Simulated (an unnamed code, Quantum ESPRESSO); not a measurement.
## CsI (Pm-3m): converging a phonon run

Wanted: convergence of the phonon frequencies of CsI (Pm-3m).

Program: Quantum ESPRESSO 7.5. Level of theory: DFT PBEsol, scalar-relativistic, plane waves, PseudoDojo norm-conserving pseudopotentials. Results are calculated unless marked as measured.

### Step 1. The structure

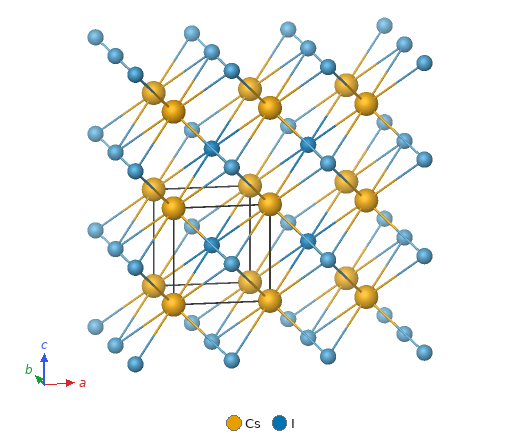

The cell as given, slightly off an axis (caesium orange, iodine blue). 2×1×2 cells are drawn. Some periodic images of atoms are drawn too.

### Step 2. A probe with smearing

Before anything dear is run, a loose run with smearing shows whether this is a metal and how far the cell is from rest.

The input, probe.in:

```
 &control
    calculation='scf',
    prefix='x',
    outdir='./tmp',
    pseudo_dir='./pseudo',
    tprnfor=.true.,
    tstress=.true.,
    verbosity='high',
 /
 &system
    ibrav=1,
    celldm(1)=8.62981229,
    nat=2,
    ntyp=2,
    ecutwfc=70.0,
    occupations='smearing',
    smearing='gaussian',
    degauss=0.01,
 /
 &electrons
    conv_thr=1.0d-07,
    mixing_beta=0.7,
    electron_maxstep=100,
 /
ATOMIC_SPECIES
 Cs    132.9055  Cs.upf
 I     126.9045  I.upf
ATOMIC_POSITIONS crystal
 Cs     0.000000000   0.000000000   0.000000000
 I      0.500000000   0.500000000   0.500000000
K_POINTS automatic
 4 4 4 0 0 0
```

On the command line:

```sh
> OMP_NUM_THREADS=1 mpirun -n 2 pw.x -nk 2 -in probe.in > probe.out
```

What it wrote:

```text
[banners, grids, parts of the stress and lines that vanish by symmetry left out]
Program PWSCF v.7.5
     bravais-lattice index     =            1
     lattice parameter (alat)  =       8.6298  a.u.
[...]
kinetic-energy cutoff     =      70.0000  Ry
     charge density cutoff     =     280.0000  Ry
     scf convergence threshold =      1.0E-07
[...]
Exchange-correlation= PBESOL
                           (   1   4  10   8   0   0   0)
[...]
48 Sym. Ops., with inversion, found
[...]
(     0          1          0      )
                  (     0          0          1      )
[...]
(  0.0000000  1.0000000  0.0000000 )
                  (  0.0000000  0.0000000  1.0000000 )
[...]
(     0         -1          0      )
                  (     0          0          1      )
[...]
(     1          0          0      )
[...]
( -1.0000000  0.0000000  0.0000000 )
                  (  0.0000000  1.0000000  0.0000000 )
[...]
number of k points=    10  Gaussian smearing, width (Ry)=  0.0100
[...]
c_bands:  2 eigenvalues not converged
[...]
c_bands:  2 eigenvalues not converged
[...]
End of self-consistent calculation
[...]
the Fermi energy is     4.4916 ev
!    total energy              =     -72.87117598 Ry
[...]
convergence has been achieved in   6 iterations
[...]
atom    1 type  1   force =     0.00000000    0.00000000    0.00000000
     atom    2 type  2   force =     0.00000000    0.00000000    0.00000000
[...]
Total force =     0.000000     Total SCF correction =     0.000000
[...]
total   stress  (Ry/bohr**3)                   (kbar)     P=       -4.50
[...]
XML data file, charge density, pseudopotentials, collected wavefunctions

   JOB DONE.
```

Elapsed: 4.4 s, on 2 MPI ranks of AMD EPYC 9R14 (Zen 4), shared host.

Numbers from this step:

- volume per atom: 47.62 Å³
- pressure: -0.45 GPa
- gap on the k-mesh: 3.710 eV

A gap of 3.7 eV opens on this mesh, so the crystal is taken as an insulator; the start stands at -0.45 GPa.

### Step 3. Relaxation

The relaxation runs at a cutoff a fifth above that of the response, since stress converges more slowly with the basis than frequencies do. Forces and stress are brought to rest with tight thresholds.

The input, relax.in:

```
 &control
    calculation='vc-relax',
    prefix='x',
    outdir='./tmp',
    pseudo_dir='./pseudo',
    tprnfor=.true.,
    tstress=.true.,
    forc_conv_thr=2.0d-05,
    etot_conv_thr=1.0d-07,
    nstep=40,
 /
 &system
    ibrav=1,
    celldm(1)=8.62981229,
    nat=2,
    ntyp=2,
    ecutwfc=84,
    occupations='fixed',
    nbnd=10,
 /
 &electrons
    conv_thr=1.0d-11,
    mixing_beta=0.7,
    electron_maxstep=100,
 /
 &ions
 /
 &cell
    press_conv_thr=0.2,
 /
ATOMIC_SPECIES
 Cs    132.9055  Cs.upf
 I     126.9045  I.upf
ATOMIC_POSITIONS crystal
 Cs     0.000000000   0.000000000   0.000000000
 I      0.500000000   0.500000000   0.500000000
K_POINTS automatic
 4 4 4 0 0 0
```

On the command line:

```sh
> OMP_NUM_THREADS=1 mpirun -n 2 pw.x -nk 2 -in relax.in > relax.out
```

What it wrote:

```text
[banners, grids, parts of the stress and lines that vanish by symmetry left out]
[banner, memory and clock lines left out]
Program PWSCF v.7.5

[...]
kinetic-energy cutoff     =      84.0000  Ry
     charge density cutoff     =     336.0000  Ry
     scf convergence threshold =      1.0E-11
[...]
energy convergence thresh.=      1.0E-07
     force convergence thresh. =      2.0E-05
     press convergence thresh. =      2.0E-01
     Exchange-correlation= PBESOL
                           (   1   4  10   8   0   0   0)
[...]
48 Sym. Ops., with inversion, found
[...]
number of k points=    10
[...]
End of self-consistent calculation
[...]
highest occupied, lowest unoccupied level (ev):     3.0343    6.7441
!    total energy              =     -72.87119927 Ry
[...]
convergence has been achieved in   9 iterations
[...]
atom    1 type  1   force =     0.00000000    0.00000000    0.00000000
     atom    2 type  2   force =     0.00000000    0.00000000    0.00000000
     Total force =     0.000000     Total SCF correction =     0.000000
[...]
total   stress  (Ry/bohr**3)                   (kbar)     P=       -4.49
[...]
number of bfgs steps    =   0
[...]
CELL_PARAMETERS (alat=  8.62981229)
[...]
ATOMIC_POSITIONS (crystal)
Cs               0.0000000000        0.0000000000        0.0000000000
I                0.5000000000        0.5000000000        0.5000000000
[...]
New effective cutoffs (rho, wfc):  336.07   84.08
[...]
End of self-consistent calculation
[...]
highest occupied, lowest unoccupied level (ev):     3.0531    6.7701
!    total energy              =     -72.87124295 Ry
[...]
convergence has been achieved in   6 iterations
[...]
atom    1 type  1   force =     0.00000000    0.00000000    0.00000000
     atom    2 type  2   force =     0.00000000    0.00000000    0.00000000
     Total force =     0.000000     Total SCF correction =     0.000000
[...]
total   stress  (Ry/bohr**3)                   (kbar)     P=       -4.25
[...]
number of bfgs steps    =   1
[...]
WARNING: bfgs curvature condition failed, Theta= 0.846
[...]
CELL_PARAMETERS (alat=  8.62981229)
[...]
ATOMIC_POSITIONS (crystal)
Cs               0.0000000000        0.0000000000        0.0000000000
I                0.5000000000        0.5000000000        0.5000000000
[...]
New effective cutoffs (rho, wfc):  336.84   84.28
[...]
End of self-consistent calculation
[...]
highest occupied, lowest unoccupied level (ev):     3.0815    6.8094
!    total energy              =     -72.87130385 Ry
[...]
convergence has been achieved in   9 iterations
[...]
atom    1 type  1   force =     0.00000000    0.00000000    0.00000000
     atom    2 type  2   force =     0.00000000    0.00000000    0.00000000
     Total force =     0.000000     Total SCF correction =     0.000000
[...]
total   stress  (Ry/bohr**3)                   (kbar)     P=       -3.89
[...]
number of bfgs steps    =   2
[...]
CELL_PARAMETERS (alat=  8.62981229)
[...]
ATOMIC_POSITIONS (crystal)
[...]
New effective cutoffs (rho, wfc):  338.00   84.57
[...]
End of self-consistent calculation
[...]
atom    2 type  2   force =     0.00000000    0.00000000    0.00000000
     Total force =     0.000000     Total SCF correction =     0.000000
[...]
total   stress  (Ry/bohr**3)                   (kbar)     P=       -2.45
[...]
number of bfgs steps    =   4
[...]
CELL_PARAMETERS (alat=  8.62981229)
[...]
ATOMIC_POSITIONS (crystal)
[...]
New effective cutoffs (rho, wfc):  342.41   85.67
[...]
highest occupied, lowest unoccupied level (ev):     3.2883    7.0964
!    total energy              =     -72.87156953 Ry
[...]
convergence has been achieved in  10 iterations
[...]
atom    1 type  1   force =     0.00000000    0.00000000    0.00000000
     atom    2 type  2   force =     0.00000000    0.00000000    0.00000000
     Total force =     0.000000     Total SCF correction =     0.000000
[...]
total   stress  (Ry/bohr**3)                   (kbar)     P=       -1.07
[...]
number of bfgs steps    =   5
[...]
CELL_PARAMETERS (alat=  8.62981229)
[...]
ATOMIC_POSITIONS (crystal)
[...]
New effective cutoffs (rho, wfc):  344.45   86.18
[...]
highest occupied, lowest unoccupied level (ev):     3.3649    7.2032
!    total energy              =     -72.87158893 Ry
[...]
convergence has been achieved in   8 iterations
[...]
atom    1 type  1   force =     0.00000000    0.00000000    0.00000000
     atom    2 type  2   force =     0.00000000    0.00000000    0.00000000
     Total force =     0.000000     Total SCF correction =     0.000000
[...]
total   stress  (Ry/bohr**3)                   (kbar)     P=        0.05
[...]
number of bfgs steps    =   6
[...]
CELL_PARAMETERS (alat=  8.62981229)
[...]
ATOMIC_POSITIONS (crystal)
[...]
New effective cutoffs (rho, wfc):  344.36   86.16
[...]
End of self-consistent calculation
[...]
highest occupied, lowest unoccupied level (ev):     3.3615    7.1985
!    total energy              =     -72.87158897 Ry
[...]
convergence has been achieved in   6 iterations
[...]
atom    1 type  1   force =     0.00000000    0.00000000    0.00000000
     atom    2 type  2   force =     0.00000000    0.00000000    0.00000000
     Total force =     0.000000     Total SCF correction =     0.000000
[...]
total   stress  (Ry/bohr**3)                   (kbar)     P=       -0.00
[...]
bfgs converged in   8 scf cycles and   7 bfgs steps
[...]
End of BFGS Geometry Optimization
     Final enthalpy           =     -72.8715889726 Ry
     File ./tmp/x.bfgs deleted, as requested
[...]
CELL_PARAMETERS (alat=  8.62981229)
[...]
ATOMIC_POSITIONS (crystal)
Cs               0.0000000000        0.0000000000        0.0000000000
I                0.5000000000        0.5000000000        0.5000000000
[...]
Final scf calculation at the relaxed structure.
[...]
kinetic-energy cutoff     =      84.0000  Ry
     charge density cutoff     =     336.0000  Ry
     scf convergence threshold =      1.0E-13
[...]
press convergence thresh. =      2.0E-01
     Exchange-correlation= PBESOL
                           (   1   4  10   8   0   0   0)
[...]
48 Sym. Ops., with inversion, found
[...]
number of k points=    10
[...]
c_bands:  1 eigenvalues not converged
     c_bands:  1 eigenvalues not converged
[...]
End of self-consistent calculation
[...]
highest occupied, lowest unoccupied level (ev):     3.3615    7.1985
!    total energy              =     -72.87158384 Ry
[...]
convergence has been achieved in  11 iterations
[...]
atom    1 type  1   force =     0.00000000    0.00000000    0.00000000
     atom    2 type  2   force =     0.00000000    0.00000000    0.00000000
     Total force =     0.000000     Total SCF correction =     0.000000
[...]
total   stress  (Ry/bohr**3)                   (kbar)     P=       -0.00
[...]
XML data file, charge density, pseudopotentials, collected wavefunctions
```

Run time: 39 s. Hardware: 2 MPI ranks.

Relaxation path:

```
step  energy less that of the first step (eV)  largest force (eV/Å)  pressure (GPa)  volume (Å³)
   1                                   0.0000                0.0000           -0.45        95.24
   2                                  -0.0006                0.0000           -0.42        95.02
   3                                  -0.0014                0.0000           -0.39        94.69
   4                                  -0.0025                0.0000           -0.33        94.21
   5                                  -0.0038                0.0000           -0.25        93.48
   6                                  -0.0050                0.0000           -0.11        92.39
   7                                  -0.0053                0.0000            0.01        91.57
   8                                  -0.0053                0.0000            0.00        91.61
   9                                  -0.0052                0.0000            0.00        91.61
```

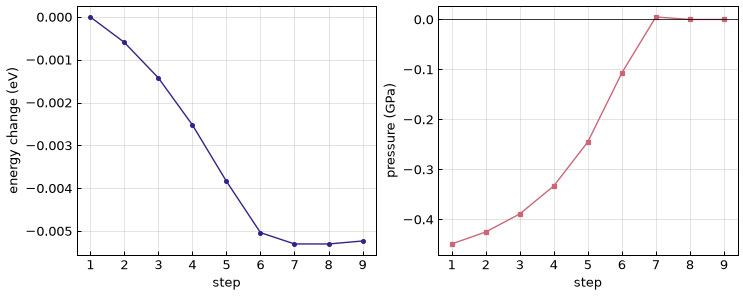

Energy and pressure along the relaxation.

```
conventional cell, symmetrised  before  after  change
                         a (Å)   4.567  4.508  -1.3 %
                         b (Å)   4.567  4.508  -1.3 %
                         c (Å)   4.567  4.508  -1.3 %
              volume (Å³/atom)   47.62  45.80  -3.8 %
```

Final coordinates:

```
CELL_PARAMETERS angstrom
4.50791 0.00000 0.00000
0.00000 4.50791 0.00000
0.00000 0.00000 4.50791
ATOMIC_POSITIONS crystal
Cs 0.00000 0.00000 0.00000
I 0.50000 0.50000 0.50000
```

The last row of the table of steps is pw.x's closing run on a basis chosen anew for the final cell, so its energy can jump.

Numbers from this step:

| Item | Value |
| --- | --- |
| volume per atom | 45.80 Å³ |
| pressure | 0 GPa |
| gap on the k-mesh | 3.837 eV |

The volume changes by -3.8 % from the cell with which this run began.

### Step 4. Ground state

The response is built on this ground state, so it is converged far tighter than an energy would need. With a gap, occupations are fixed, which also allows the response to an electric field.

The input, scf.in:

```
 &control
    calculation='scf',
    prefix='x',
    outdir='./tmp',
    pseudo_dir='./pseudo',
    tprnfor=.true.,
    tstress=.true.,
 /
 &system
    ibrav=1,
    celldm(1)=8.51871082,
    nat=2,
    ntyp=2,
    ecutwfc=70.0,
    occupations='fixed',
    nbnd=10,
 /
 &electrons
    conv_thr=1.0d-12,
    mixing_beta=0.7,
    electron_maxstep=100,
 /
ATOMIC_SPECIES
 Cs    132.9055  Cs.upf
 I     126.9045  I.upf
ATOMIC_POSITIONS crystal
 Cs     0.000000000   0.000000000   0.000000000
 I      0.500000000   0.500000000   0.500000000
K_POINTS automatic
 4 4 4 0 0 0
```

On the command line:

```sh
> OMP_NUM_THREADS=1 mpirun -n 2 pw.x -nk 2 -in scf.in > scf.out
```

What it wrote:

```text
[banners, grids, parts of the stress and lines that vanish by symmetry left out]
[banner, memory and clock lines left out]
Program PWSCF v.7.5

[...]
kinetic-energy cutoff     =      70.0000  Ry
     charge density cutoff     =     280.0000  Ry
     scf convergence threshold =      1.0E-12
[...]
Exchange-correlation= PBESOL
                           (   1   4  10   8   0   0   0)
[...]
48 Sym. Ops., with inversion, found
[...]
number of k points=    10
[...]
End of self-consistent calculation
[...]
highest occupied, lowest unoccupied level (ev):     3.3615    7.1984
!    total energy              =     -72.87156034 Ry
[...]
convergence has been achieved in  11 iterations
[...]
atom    1 type  1   force =     0.00000000    0.00000000    0.00000000
     atom    2 type  2   force =     0.00000000    0.00000000    0.00000000
     Total force =     0.000000     Total SCF correction =     0.000000
[...]
total   stress  (Ry/bohr**3)                   (kbar)     P=       -0.01
[...]
XML data file, charge density, pseudopotentials, collected wavefunctions
```

It took 5.3 s on 2 MPI ranks.

This step gave:

| Quantity | Value |
| --- | --- |
| pressure | -0.001 GPa |

The cell stands at -0.001 GPa, close enough for phonons.

[end of part 1 of 5]

[Host names and launcher messages were left out of these logs when they were recorded.]

[Logs are printed without paths, hosts, clocks, repeated set-up lines and the standing remarks that a program may print on its own settings, such as how far it seeks lower states.]

[Hosts, paths, dates, database ids (printed as entryN), source tags and the programs' standing remarks are cut or masked in the printed files.]
